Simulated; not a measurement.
# Geometry relaxation, with input and output: YCu2 (part 1 of 2)

- system: YCu2 (Cmcm, 6 atoms in the cell)
- method: DFT PBEsol, scalar-relativistic, plane waves, PAW, no spin polarisation

The structure was made by swapping elements on the sites of another compound; it need not be a known phase. It belongs to a series of runs on one base structure; here: Pb -> Cu on all its sites, cell and atoms relaxed. Figures and captions count atoms from 1; the log counts them from 0 in places.

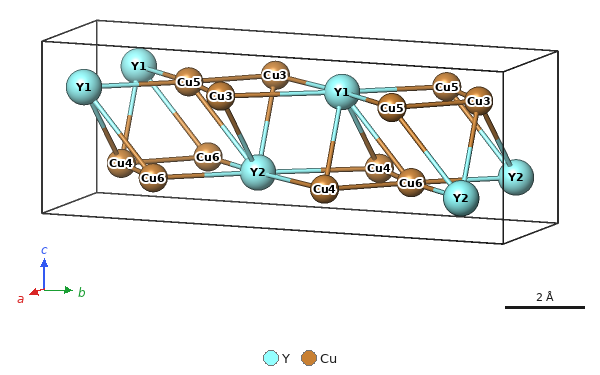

Fig. 1: The structure as given in the input (ball-and-stick view of the cell 2 times as large as that of the calculation, set on its symmetry axes, seen slightly off an axis; atoms are numbered from 1 in the order of the input). An atom can appear more than once, as a periodic image.

Input file:
```yaml
crystal:
  lattice:
    - [1.8117132763, -6.3723885699, 0.0]
    - [1.8117132763, 6.3723885699, 0.0]
    - [0.0, 0.0, 4.4463778039]
  atoms:
    - { symbol: "Y", position: [0.9088801074, 0.0911198926, 0.75] }
    - { symbol: "Y", position: [0.0911198926, 0.9088801074, 0.25] }
    - { symbol: Cu, position: [0.6125652147, 0.3874347853, 0.75] }
    - { symbol: Cu, position: [0.3874347853, 0.6125652147, 0.25] }
    - { symbol: Cu, position: [0.241236852, 0.758763148, 0.75] }
    - { symbol: Cu, position: [0.758763148, 0.241236852, 0.25] }
basis:
  ecutwfc: 420
kpoints:
  mp_grid: { grid: [10, 10, 8] }
hamiltonian:
  xc: pbesol
scf:
  occupations: { method: gaussian, width: 0.1 }
output:
  forces: true
  stress: true
  eigenvalues: true
relax:
  adjacent_minimum: "off"
  f_tol: 0.01
  max_steps: 60
  cell: { stress_tol: 0.1 }
```

Machine: 1 thread of Intel Xeon @ 2.50GHz (Skylake/Cascade Lake), 16 GiB of memory available, shared host.

Command:
```bash
dft run input.yaml --threads 1 --pin off --max-ram 2560MiB --backend cpu --events-out ev --progress --plain --runs-dir out
```

What the program printed:
```
Engine: dft, x86_64-unknown-linux-gnu
Pseudopotentials: kind: paw
Pseudopotential: Y, paw, valence charge 11, recommended cutoff 420 eV (normal), Y.paw
Pseudopotential: Cu, paw, valence charge 19, recommended cutoff 420 eV (normal), Cu.paw
Functional definition: PBEsol
  exchange = pbesol_x
  correlation = pbesol_c
Crystal: 6 atoms, lattice volume = 102.666 Å³
Basis set: ecut = 420 eV, 1997 PW (Γ), exchange–correlation on 90×90×60 points (8 copies of the dense FFT grid, shifted against one another)
Bands: 59, of which v1, the nominal top of the filled ones, is band 49 counted from 1 (48 counted from 0)
Symmetry: 8 space group operations
Space group: Cmcm (ITA 63), of the structure as read, at distance tolerance 4.7e-5 Å
k-points: 155 of 800
Non-local potential: Y, projectors of the file, l = 0: 3, l = 1: 2, l = 2: 2, l = 3: 1
Non-local potential: Cu, projectors of the file, l = 0: 3, l = 1: 2, l = 2: 3, l = 3: 1
PAW form: soft (Blöchl's): semilocal exchange-correlation on the pseudo side does not see the compensation charge
PAW frozen core: Y, regenerated for the run's functional, and the local potential with it (the file was generated under x = pbe(κ = 0.804, μ = 0.2195149727645171), c = pbe(β = 0.06672455060314922))
PAW frozen core: Cu, regenerated for the run's functional, and the local potential with it (the file was generated under x = pbe(κ = 0.804, μ = 0.2195149727645171), c = pbe(β = 0.06672455060314922))
PAW one-centre angular grid: Y, 590 points (default); XC on 64 Gauss nodes
PAW one-centre angular grid: Cu, 590 points (default); XC on 64 Gauss nodes
Initial density: superposition of atomic densities (neutral atoms: chi_scale 0, normalization atom), corrected by the library's trained network
Initial wavefunctions: pseudopotential atomic-orbital guess
Functional: x = pbesol(κ = 0.804, μ = 0.12345679012345678), c = pbesol(β = 0.046)
SCF iter   1: F=—  HF=-33945.800277 eV  |F-HF|=—  |Δ(HF+E_count)|=         —  Δρ=1.48e-2  dr2=1.33e-1  ethr=1.77e-3  ⟨swp⟩=5.9  Hψ=29202  notcnv=0  defer=41
preconditioner: auto → Kerker (q_TF=auto, 2.707 Å⁻¹)  [metal: Δε(μ)=0.003 eV  Ē_g=9.432 eV  σ=0.100 eV  W_gap=0.02  n_scr=38 (ndim 8)  ℏωp=28.9 eV  f_vac=0.000  D(μ)=3.94/eV (n_scr^D=30)]
SCF iter   2: F=—  HF=-33945.779429 eV  |F-HF|=—  |Δ(HF+E_count)|=   2.08e-2  Δρ=2.02e-3  dr2=6.79e-3  ethr=1.36e-4  ⟨swp⟩=2.0  Hψ=15293  notcnv=0  defer=268
SCF iter   3: F=—  HF=-33945.777972 eV  |F-HF|=—  |Δ(HF+E_count)|=   1.46e-3  Δρ=1.87e-3  dr2=4.52e-3  ethr=6.92e-6  ⟨swp⟩=2.9  Hψ=13553  notcnv=0  defer=268
SCF iter   4: F=—  HF=-33945.776974 eV  |F-HF|=—  |Δ(HF+E_count)|=   9.98e-4  Δρ=3.97e-4  dr2=3.43e-4  ethr=4.61e-6  ⟨swp⟩=2.1  Hψ=12334  notcnv=0  defer=268
SCF iter   5: F=—  HF=-33945.776970 eV  |F-HF|=—  |Δ(HF+E_count)|=   3.76e-6  Δρ=4.37e-4  dr2=1.29e-4  ethr=3.50e-7  ⟨swp⟩=2.0  Hψ=12411  notcnv=0  defer=268
SCF iter   6: F=—  HF=-33945.776941 eV  |F-HF|=—  |Δ(HF+E_count)|=   2.94e-5  Δρ=1.05e-4  dr2=1.41e-5  ethr=1.31e-7  ⟨swp⟩=2.0  Hψ=12367  notcnv=0  defer=268
SCF iter   7: F=—  HF=-33945.776960 eV  |F-HF|=—  |Δ(HF+E_count)|=   1.93e-5  Δρ=2.31e-5  dr2=8.59e-7  ethr=1.44e-8  ⟨swp⟩=2.0  Hψ=12397  notcnv=0  defer=268
SCF iter   8: F=-33945.776960 eV  HF=-33945.776960 eV  |F-HF|=4.44e-8  |Δ(HF+E_count)|=   6.15e-8  Δρ=7.26e-6  dr2=7.50e-8  ethr=1.02e-10  ⟨swp⟩=7.3  Hψ=36559  notcnv=0
SCF 1 converged in 8 iterations: F = -33945.776960 eV  dr2 = 7.50e-8
  greatest PAW one-centre occupation: 1.000 electrons in one spin orbital (limit 2), on the Cu atom at site 5 (counted from 0), in its partial waves of l = 0
relax step   1: F+E_penalty+E_count = -33945.77696016 eV  Δ(F+E_penalty+E_count) = +0.000e0 eV  max|allowed force component| = 7.988e-2 eV/Å  Δτ_max = 0.0000 Å  P = -0.011 GPa  Ω = 102.666 Å³  (8 SCF iters, dr2 threshold 1.00e-7 eV, accepted)
Crystal: 6 atoms, lattice volume = 103.532 Å³
Basis set: ecut = 420 eV, 2025 PW (Γ), exchange–correlation on 90×90×60 points (8 copies of the dense FFT grid, shifted against one another)
Initial density: handed on by an earlier stage of this run
Initial wavefunctions: those handed on with the density
iter 1 solved again at ethr=8.96e-5 eV; its pass at ethr=3.10e-3 eV (dr2=8.78e-2 eV) is discarded
SCF iter   1: F=—  HF=-33945.784902 eV  |F-HF|=—  |Δ(HF+E_count)|=         —  Δρ=5.94e-3  dr2=8.59e-2  ethr=8.96e-5  ⟨swp⟩=1.4  Hψ=30840  notcnv=0
preconditioner: auto → Kerker (q_TF=auto, 2.703 Å⁻¹)  [metal: Δε(μ)=0.007 eV  Ē_g=9.531 eV  σ=0.100 eV  W_gap=0.04  n_scr=38 (ndim 8)  ℏωp=28.7 eV  f_vac=0.000  D(μ)=4.07/eV (n_scr^D=30)]
SCF iter   2: F=—  HF=-33945.777267 eV  |F-HF|=—  |Δ(HF+E_count)|=   7.64e-3  Δρ=2.31e-3  dr2=3.14e-2  ethr=8.77e-5  ⟨swp⟩=1.0  Hψ=9145  notcnv=0
SCF iter   3: F=—  HF=-33945.772958 eV  |F-HF|=—  |Δ(HF+E_count)|=   4.31e-3  Δρ=2.13e-3  dr2=1.10e-2  ethr=3.20e-5  ⟨swp⟩=2.5  Hψ=12279  notcnv=0
SCF iter   4: F=—  HF=-33945.771334 eV  |F-HF|=—  |Δ(HF+E_count)|=   1.62e-3  Δρ=6.07e-4  dr2=4.02e-4  ethr=1.12e-5  ⟨swp⟩=2.1  Hψ=10202  notcnv=0
SCF iter   5: F=—  HF=-33945.771264 eV  |F-HF|=—  |Δ(HF+E_count)|=   6.94e-5  Δρ=1.44e-4  dr2=2.04e-5  ethr=4.11e-7  ⟨swp⟩=2.0  Hψ=12848  notcnv=0
SCF iter   6: F=—  HF=-33945.771300 eV  |F-HF|=—  |Δ(HF+E_count)|=   3.61e-5  Δρ=1.23e-4  dr2=1.05e-5  ethr=2.08e-8  ⟨swp⟩=2.2  Hψ=14209  notcnv=0
SCF iter   7: F=—  HF=-33945.771299 eV  |F-HF|=—  |Δ(HF+E_count)|=   1.15e-6  Δρ=4.14e-5  dr2=1.47e-6  ethr=1.08e-8  ⟨swp⟩=2.0  Hψ=12614  notcnv=0
SCF iter   8: F=-33945.771299 eV  HF=-33945.771299 eV  |F-HF|=4.51e-8  |Δ(HF+E_count)|=   1.95e-7  Δρ=8.63e-6  dr2=8.25e-8  ethr=4.07e-10  ⟨swp⟩=5.2  Hψ=34967  notcnv=0
SCF 2 converged in 8 iterations: F = -33945.771299 eV  dr2 = 8.25e-8
relax step   2: F+E_penalty+E_count = -33945.77129887 eV  Δ(F+E_penalty+E_count) = +5.661e-3 eV  max|allowed force component| = 2.080e-1 eV/Å  Δτ_max = 0.0344 Å  P = -0.244 GPa  Ω = 103.532 Å³  energy of the carried Pulay correction = -2.208e-4 eV  (8 SCF iters, dr2 threshold 3.99e-7 eV, rejected (line search))
Crystal: 6 atoms, lattice volume = 102.875 Å³
Basis set: ecut = 420 eV, 2001 PW (Γ), exchange–correlation on 90×90×60 points (8 copies of the dense FFT grid, shifted against one another)
iter 1 solved again at ethr=4.83e-5 eV; its pass at ethr=3.10e-3 eV (dr2=4.74e-2 eV) is discarded
SCF iter   1: F=—  HF=-33945.785114 eV  |F-HF|=—  |Δ(HF+E_count)|=         —  Δρ=4.57e-3  dr2=4.73e-2  ethr=4.83e-5  ⟨swp⟩=1.5  Hψ=29181  notcnv=0
preconditioner: auto → Kerker (q_TF=auto, 2.706 Å⁻¹)  [metal: Δε(μ)=0.007 eV  Ē_g=9.449 eV  σ=0.100 eV  W_gap=0.04  n_scr=38 (ndim 8)  ℏωp=28.8 eV  f_vac=0.000  D(μ)=3.97/eV (n_scr^D=30)]
SCF iter   2: F=—  HF=-33945.781040 eV  |F-HF|=—  |Δ(HF+E_count)|=   4.07e-3  Δρ=1.69e-3  dr2=1.67e-2  ethr=4.83e-5  ⟨swp⟩=1.0  Hψ=9145  notcnv=0
SCF iter   3: F=—  HF=-33945.778785 eV  |F-HF|=—  |Δ(HF+E_count)|=   2.25e-3  Δρ=1.52e-3  dr2=5.82e-3  ethr=1.70e-5  ⟨swp⟩=1.7  Hψ=9497  notcnv=0
SCF iter   4: F=—  HF=-33945.777955 eV  |F-HF|=—  |Δ(HF+E_count)|=   8.30e-4  Δρ=4.28e-4  dr2=2.24e-4  ethr=5.94e-6  ⟨swp⟩=2.1  Hψ=9928  notcnv=0
SCF iter   5: F=—  HF=-33945.777916 eV  |F-HF|=—  |Δ(HF+E_count)|=   3.95e-5  Δρ=8.44e-5  dr2=5.87e-6  ethr=2.28e-7  ⟨swp⟩=2.0  Hψ=12865  notcnv=0
SCF iter   6: F=—  HF=-33945.777948 eV  |F-HF|=—  |Δ(HF+E_count)|=   3.17e-5  Δρ=4.44e-5  dr2=1.81e-6  ethr=5.99e-9  ⟨swp⟩=2.0  Hψ=13029  notcnv=0
SCF iter   7: F=—  HF=-33945.777948 eV  |F-HF|=—  |Δ(HF+E_count)|=   8.74e-8  Δρ=4.21e-5  dr2=1.19e-6  ethr=1.85e-9  ⟨swp⟩=2.2  Hψ=16088  notcnv=0
SCF iter   8: F=—  HF=-33945.777947 eV  |F-HF|=—  |Δ(HF+E_count)|=   2.91e-7  Δρ=4.76e-6  dr2=2.85e-8  ethr=1.21e-9  ⟨swp⟩=2.0  Hψ=12497  notcnv=0
SCF iter   9: F=—  HF=-33945.777947 eV  |F-HF|=—  |Δ(HF+E_count)|=   1.16e-9  Δρ=1.30e-6  dr2=2.27e-9  ethr=2.91e-11  ⟨swp⟩=2.0  Hψ=13002  notcnv=0
SCF iter  10: F=-33945.777947 eV  HF=-33945.777947 eV  |F-HF|=4.37e-11  |Δ(HF+E_count)|=  3.86e-10  Δρ=2.73e-7  dr2=8.94e-11  ethr=1.00e-12  ⟨swp⟩=3.1  Hψ=33316  notcnv=0
SCF 3 converged in 10 iterations: F = -33945.777947 eV  dr2 = 8.94e-11
relax step   3: F+E_penalty+E_count = -33945.77794729 eV  Δ(F+E_penalty+E_count) = -9.871e-4 eV  max|allowed force component| = 1.414e-2 eV/Å  Δτ_max = 0.0094 Å  P = -0.059 GPa  Ω = 102.875 Å³  energy of the carried Pulay correction = -5.336e-5 eV  (10 SCF iters, accepted)
Crystal: 6 atoms, lattice volume = 102.902 Å³
Basis set: ecut = 420 eV, 2005 PW (Γ), exchange–correlation on 90×90×60 points (8 copies of the dense FFT grid, shifted against one another)
iter 1 solved again at ethr=1.29e-6 eV; its pass at ethr=3.10e-3 eV (dr2=1.26e-3 eV) is discarded
SCF iter   1: F=—  HF=-33945.778875 eV  |F-HF|=—  |Δ(HF+E_count)|=         —  Δρ=1.00e-3  dr2=1.26e-3  ethr=1.29e-6  ⟨swp⟩=1.8  Hψ=39289  notcnv=0
preconditioner: auto → Kerker (q_TF=auto, 2.706 Å⁻¹)  [metal: Δε(μ)=0.012 eV  Ē_g=9.495 eV  σ=0.100 eV  W_gap=0.07  n_scr=38 (ndim 8)  ℏωp=28.8 eV  f_vac=0.000  D(μ)=3.98/eV (n_scr^D=30)]
SCF iter   2: F=—  HF=-33945.778660 eV  |F-HF|=—  |Δ(HF+E_count)|=   2.15e-4  Δρ=5.70e-4  dr2=5.88e-4  ethr=1.28e-6  ⟨swp⟩=1.0  Hψ=9145  notcnv=0
SCF iter   3: F=—  HF=-33945.778525 eV  |F-HF|=—  |Δ(HF+E_count)|=   1.35e-4  Δρ=2.68e-4  dr2=9.67e-5  ethr=6.00e-7  ⟨swp⟩=2.3  Hψ=13938  notcnv=0
SCF iter   4: F=—  HF=-33945.778531 eV  |F-HF|=—  |Δ(HF+E_count)|=   6.08e-6  Δρ=9.75e-5  dr2=1.75e-5  ethr=9.87e-8  ⟨swp⟩=2.0  Hψ=12380  notcnv=0
SCF iter   5: F=—  HF=-33945.778528 eV  |F-HF|=—  |Δ(HF+E_count)|=   3.47e-6  Δρ=1.40e-5  dr2=4.15e-7  ethr=1.79e-8  ⟨swp⟩=2.2  Hψ=12885  notcnv=0
SCF iter   6: F=-33945.778528 eV  HF=-33945.778528 eV  |F-HF|=4.14e-8  |Δ(HF+E_count)|=   2.18e-8  Δρ=6.91e-6  dr2=4.96e-8  ethr=1.25e-10  ⟨swp⟩=5.0  Hψ=32976  notcnv=0
SCF 4 converged in 6 iterations: F = -33945.778528 eV  dr2 = 4.96e-8
relax step   4: F+E_penalty+E_count = -33945.77852781 eV  Δ(F+E_penalty+E_count) = -5.805e-4 eV  max|allowed force component| = 1.322e-2 eV/Å  Δτ_max = 0.0041 Å  P = -0.045 GPa  Ω = 102.902 Å³  energy of the carried Pulay correction = -6.019e-5 eV  (6 SCF iters, dr2 threshold 1.22e-7 eV, accepted)
Crystal: 6 atoms, lattice volume = 102.865 Å³
iter 1 solved again at ethr=6.24e-7 eV; its pass at ethr=3.10e-3 eV (dr2=6.11e-4 eV) is discarded
SCF iter   1: F=—  HF=-33945.778932 eV  |F-HF|=—  |Δ(HF+E_count)|=         —  Δρ=6.52e-4  dr2=6.12e-4  ethr=6.24e-7  ⟨swp⟩=2.7  Hψ=43254  notcnv=0
preconditioner: auto → Kerker (q_TF=auto, 2.706 Å⁻¹)  [metal: Δε(μ)=0.015 eV  Ē_g=9.495 eV  σ=0.100 eV  W_gap=0.09  n_scr=38 (ndim 8)  ℏωp=28.8 eV  f_vac=0.000  D(μ)=3.89/eV (n_scr^D=30)]
SCF iter   2: F=—  HF=-33945.778840 eV  |F-HF|=—  |Δ(HF+E_count)|=   9.22e-5  Δρ=3.88e-4  dr2=3.31e-4  ethr=6.24e-7  ⟨swp⟩=1.0  Hψ=9145  notcnv=0
SCF iter   3: F=—  HF=-33945.778769 eV  |F-HF|=—  |Δ(HF+E_count)|=   7.15e-5  Δρ=1.27e-4  dr2=1.95e-5  ethr=3.38e-7  ⟨swp⟩=2.0  Hψ=12071  notcnv=0
SCF iter   4: F=—  HF=-33945.778788 eV  |F-HF|=—  |Δ(HF+E_count)|=   1.90e-5  Δρ=8.29e-5  dr2=9.51e-6  ethr=1.99e-8  ⟨swp⟩=2.0  Hψ=15086  notcnv=0
SCF iter   5: F=—  HF=-33945.778787 eV  |F-HF|=—  |Δ(HF+E_count)|=   1.21e-6  Δρ=1.93e-5  dr2=8.01e-7  ethr=9.70e-9  ⟨swp⟩=1.2  Hψ=9197  notcnv=0
SCF iter   6: F=-33945.778786 eV  HF=-33945.778786 eV  |F-HF|=1.83e-8  |Δ(HF+E_count)|=   9.93e-8  Δρ=4.68e-6  dr2=2.72e-8  ethr=5.94e-11  ⟨swp⟩=3.0  Hψ=35427  notcnv=0
SCF 5 converged in 6 iterations: F = -33945.778786 eV  dr2 = 2.72e-8
relax step   5: F+E_penalty+E_count = -33945.77878644 eV  Δ(F+E_penalty+E_count) = -2.586e-4 eV  max|allowed force component| = 5.292e-3 eV/Å  Δτ_max = 0.0027 Å  P = +0.003 GPa  Ω = 102.865 Å³  energy of the carried Pulay correction = -5.074e-5 eV  (6 SCF iters, dr2 threshold 5.82e-8 eV, accepted)
Initial wavefunctions: pseudopotential atomic-orbital guess (no wavefunctions were taken with the density)
iter 1 solved again at ethr=3.25e-8 eV; its pass at ethr=3.10e-3 eV (dr2=3.18e-5 eV) is discarded
SCF iter   1: F=—  HF=-33945.778783 eV  |F-HF|=—  |Δ(HF+E_count)|=         —  Δρ=3.33e-4  dr2=2.40e-6  ethr=3.25e-8  ⟨swp⟩=3.4  Hψ=52853  notcnv=0
preconditioner: auto → Kerker (q_TF=auto, 2.706 Å⁻¹)  [metal: Δε(μ)=0.018 eV  Ē_g=9.494 eV  σ=0.100 eV  W_gap=0.10  n_scr=38 (ndim 8)  ℏωp=28.8 eV  f_vac=0.000  D(μ)=3.90/eV (n_scr^D=30)]
SCF iter   2: F=—  HF=-33945.778821 eV  |F-HF|=—  |Δ(HF+E_count)|=   3.84e-5  Δρ=1.69e-4  dr2=6.29e-7  ethr=2.45e-9  ⟨swp⟩=1.0  Hψ=9145  notcnv=0
SCF iter   3: F=—  HF=-33945.778827 eV  |F-HF|=—  |Δ(HF+E_count)|=   5.48e-6  Δρ=5.13e-6  dr2=1.84e-8  ethr=6.41e-10  ⟨swp⟩=1.0  Hψ=9145  notcnv=0
SCF iter   4: F=—  HF=-33945.778827 eV  |F-HF|=—  |Δ(HF+E_count)|=   3.65e-9  Δρ=9.72e-7  dr2=2.26e-9  ethr=1.88e-11  ⟨swp⟩=2.0  Hψ=12914  notcnv=0
SCF iter   5: F=—  HF=-33945.778827 eV  |F-HF|=—  |Δ(HF+E_count)|=  2.18e-10  Δρ=3.71e-7  dr2=4.14e-10  ethr=2.31e-12  ⟨swp⟩=1.9  Hψ=11537  notcnv=0
SCF iter   6: F=-33945.778827 eV  HF=-33945.778827 eV  |F-HF|=7.28e-12  |Δ(HF+E_count)|=  5.82e-11  Δρ=1.24e-7  dr2=1.43e-11  ethr=1.00e-12  ⟨swp⟩=4.0  Hψ=28566  notcnv=0
SCF 6 converged in 6 iterations: F = -33945.778827 eV  dr2 = 1.43e-11
relax step   6: F+E_penalty+E_count = -33945.77882668 eV  Δ(F+E_penalty+E_count) = -4.024e-5 eV  max|allowed force component| = 5.279e-3 eV/Å  Δτ_max = 0.0000 Å  P = +0.003 GPa  Ω = 102.865 Å³  stress off target by 2.88e-2 GPa  SCF on the basis re-selected at this cell (its energy is not comparable with the rows above)  (6 SCF iters)
```

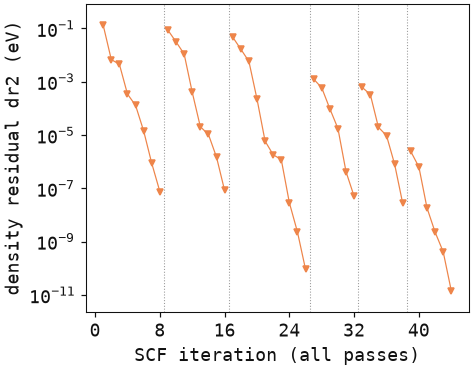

Fig. 2: Convergence of the self-consistent field: density residual dr2 against the SCF iteration. The dotted lines part the SCF passes of the relaxation: geometry steps, rejected trials and re-solves on a re-selected basis. The 6 passes take 6 to 10 iterations each, 44 in all.

Run time: the PBEsol cell relaxation behind this (6 atoms in its input) took 6 min of wall time on one thread of Intel Xeon Platinum 8259CL (Skylake/Cascade Lake). The machine was shared, so the time is rough. The program was a development build.
